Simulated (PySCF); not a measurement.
Excited-state calculation, with input and output: CH₂BCl₂F

CH₂BCl₂F, SMILES FB(Cl)CCl, computed with TDDFT (TPSSh)/def2-SVP, RKS (PySCF 2.14.0).

The geometry comes from this level: PBE0-D4/def2-TZVP.

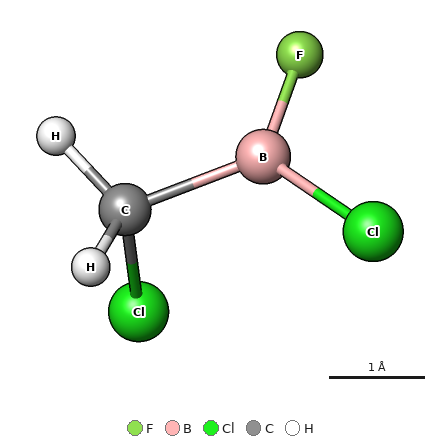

Fig. 1: The structure (ball-and-stick view, seen at a tilt).

## Input (run.py)
```python
from pyscf import gto, dft, tdscf

mol = gto.M(
    atom='mol.xyz',
    verbose=4,
    spin=0,
    charge=0,
    max_memory=1860,
    basis='def2-svp',
)

ks = dft.RKS(mol)
ks.xc = 'tpssh'
ks.grids.level = 4
ks.conv_tol = 0.01
ks.kernel()

e_tot = ks.e_tot
print('E(%s) = %.9f' % ('TPSSH', e_tot))

td = ks.TDDFT()
td.nstates = 3
td.kernel()
td.analyze()
roots = td.e * 27.211386
osc = td.oscillator_strength()
print('state   eV      nm      f')
for i, (w, f) in enumerate(zip(roots, osc), 1):
    print('%3d %9.4f %8.1f %9.5f' % (i, w, 1239.842 / w, f))
```

## File mol.xyz
```
7

F      1.449400    -0.768200     1.018700
B      0.354900    -0.746900     0.290100
Cl    -0.248500    -2.263700    -0.333500
C     -0.356700     0.616100    -0.021200
Cl     0.484700     1.203800    -1.493400
H     -0.209600     1.364300     0.756900
H     -1.413000     0.526600    -0.263300
```

Hardware: 1 thread of Arm Neoverse V1, 24 GiB of memory available, shared host.

Launch command:
```bash
OMP_NUM_THREADS=1 python run.py
```

## Output
```
PySCF version 2.14.0

[INPUT] num. atoms = 7
[INPUT] num. electrons = 56
[INPUT] charge = 0
[INPUT] spin (= nelec alpha-beta = 2S) = 0
[INPUT] symmetry False subgroup None
[INPUT] Mole.unit = angstrom
[INPUT] Symbol           X                Y                Z      unit          X                Y                Z       unit  Magmom
[INPUT]  1 F      1.449400000000  -0.768200000000   1.018700000000 AA    2.738969044945  -1.451687608891   1.925064003094 Bohr   0.0
[INPUT]  2 B      0.354900000000  -0.746900000000   0.290100000000 AA    0.670663801608  -1.411436442438   0.548209548736 Bohr   0.0
[INPUT]  3 Cl    -0.248500000000  -2.263700000000  -0.333500000000 AA   -0.469596941954  -4.277773028178  -0.630223662542 Bohr   0.0
[INPUT]  4 C     -0.356700000000   0.616100000000  -0.021200000000 AA   -0.674065308632   1.164260265345  -0.040062193841 Bohr   0.0
[INPUT]  5 Cl     0.484700000000   1.203800000000  -1.493400000000 AA    0.915950252577   2.274852308751  -2.822116994425 Bohr   0.0
[INPUT]  6 H     -0.209600000000   1.364300000000   0.756900000000 AA   -0.396086595709   2.578153351744   1.430333703683 Bohr   0.0
[INPUT]  7 H     -1.413000000000   0.526600000000  -0.263300000000 AA   -2.670183014010   0.995129777196  -0.497564888598 Bohr   0.0

nuclear repulsion = 251.699498232732
number of shells = 40
number of NR pGTOs = 158
number of NR cGTOs = 88
basis = def2-svp
ecp = {}

******** <class 'pyscf.dft.rks.RKS'> ********
method = RKS
initial guess = minao
damping factor = 0
level_shift factor = 0
DIIS = <class 'pyscf.scf.diis.CDIIS'>
diis_start_cycle = 1
diis_space = 8
diis_damp = 0
SCF conv_tol = 0.01
SCF conv_tol_grad = None
SCF max_cycles = 50
direct_scf = True
direct_scf_tol = 1e-13
XC library pyscf.dft.libxc version 7.0.0
    S. Lehtola, C. Steigemann, M. J.T. Oliveira, and M. A.L. Marques.,  SoftwareX 7, 1–5 (2018)
XC functionals = tpssh
radial grids:
    Treutler-Ahlrichs [JCP 102, 346 (1995); DOI:10.1063/1.469408] (M4) radial grids

becke partition: Becke, JCP 88, 2547 (1988); DOI:10.1063/1.454033
pruning grids: <function nwchem_prune>
grids dens level: 4
symmetrized grids: False
atomic radii adjust function: <function treutler_atomic_radii_adjust>
small_rho_cutoff = 0
Set gradient conv threshold to 0.1
Initial guess from minao.
tot grids = 174344
init E= -1084.49305462004
  HOMO = -0.326956579519897  LUMO = -0.0968295477836731  gap/eV = 6.26208
cycle= 1 E= -1084.08537512487  delta_E= 0.408  |g|= 0.484  |ddm|= 2.82
  HOMO = -0.267485012548272  LUMO = -0.0586879092467818  gap/eV = 5.68166
cycle= 2 E= -1084.01354550337  delta_E= 0.0718  |g|= 0.822  |ddm|= 1.03
  HOMO = -0.275259384217899  LUMO = -0.0535573375961893  gap/eV = 6.03282
cycle= 3 E= -1084.12826476942  delta_E= -0.115  |g|= 0.0816  |ddm|= 0.63
  HOMO = -0.285147651865041  LUMO = -0.0570815485594185  gap/eV = 6.20599
cycle= 4 E= -1084.1296983717  delta_E= -0.00143  |g|= 0.0204  |ddm|= 0.107
  HOMO = -0.284441447166994  LUMO = -0.0589022056619486  gap/eV = 6.13724
Extra cycle  E= -1084.12961527895  delta_E= 8.31e-05  |g|= 0.027  |ddm|= 0.0523
converged SCF energy = -1084.12961527895
E(TPSSH) = -1084.129615279

******** <class 'pyscf.tdscf.rks.TDDFT'> for <class 'pyscf.dft.rks.RKS'> ********
nstates = 3 singlet
deg_eia_thresh = 1.000e-03
wfnsym = None
conv_tol = 1e-05
eigh lindep = 1e-12
eigh level_shift = 0
eigh max_cycle = 100

Excitation energies (eV)
[5.71194114 5.8408792  6.46729909]

** Singlet excitation energies and oscillator strengths **
      28 -> 29        0.70030
      27 -> 29       -0.70478
      26 -> 29        0.70378

** Transition electric dipole moments (AU) **
state          X           Y           Z        Dip. S.      Osc.
  1         0.0293      0.3869     -0.2605      0.2184      0.0306
  2        -0.0219      0.0518     -0.0734      0.0086      0.0012
  3         0.0074     -0.1136     -0.0214      0.0134      0.0021

** Transition velocity dipole moments (imaginary part, AU) **
state          X           Y           Z        Dip. S.      Osc.
  1         0.0051      0.0757     -0.0502      0.0083      0.0263
  2        -0.0176      0.0027     -0.0228      0.0008      0.0026
  3         0.0050     -0.0213     -0.0164      0.0008      0.0021

** Transition magnetic dipole moments (imaginary part, AU) **
state          X           Y           Z
  1         0.3639      0.1003      0.1833
  2        -0.0147      0.0501      0.0424
  3         0.0575      0.3171      0.1243
state   eV      nm      f
  1    5.7119    217.1   0.03056
  2    5.8409    212.3   0.00122
  3    6.4673    191.7   0.00212
```

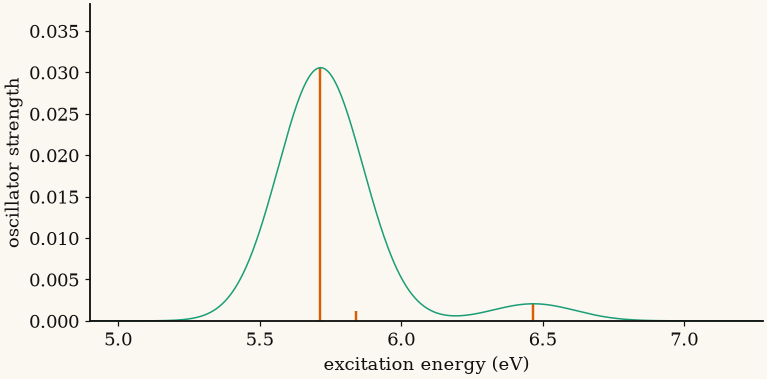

Fig. 2: Computed excitations as sticks (degenerate states added up, dark ones marked on the axis), with a Gaussian envelope of 0.35 eV full width at half maximum, scaled to the tallest. Of the 3 states the lowest lies at 5.71 eV (f = 0.031); the strongest line is at 5.71 eV, or 217 nm (f = 0.031).

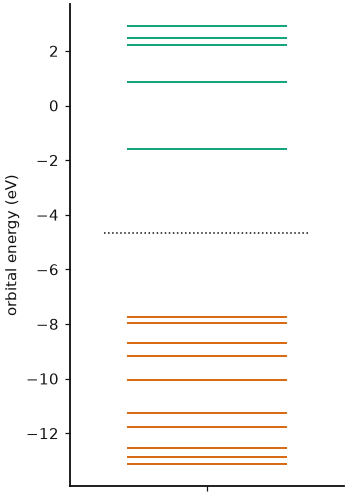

Fig. 3: Orbital energies near the frontier; the dotted line parts filled from empty levels, and levels within 0.02 eV of each other stand side by side. Highest filled −7.74 eV, lowest empty −1.60 eV, 6.14 eV apart.

## Key numbers

```csv
quantity,value
outcome,converged
total energy,−1084.129615 hartree
basis functions,88
HOMO,−7.74 eV
LUMO,−1.60 eV
dipole moment,1.79 D
lowest excitation,5.71 eV
wall time,13 min
peak memory,0.83 GiB
```
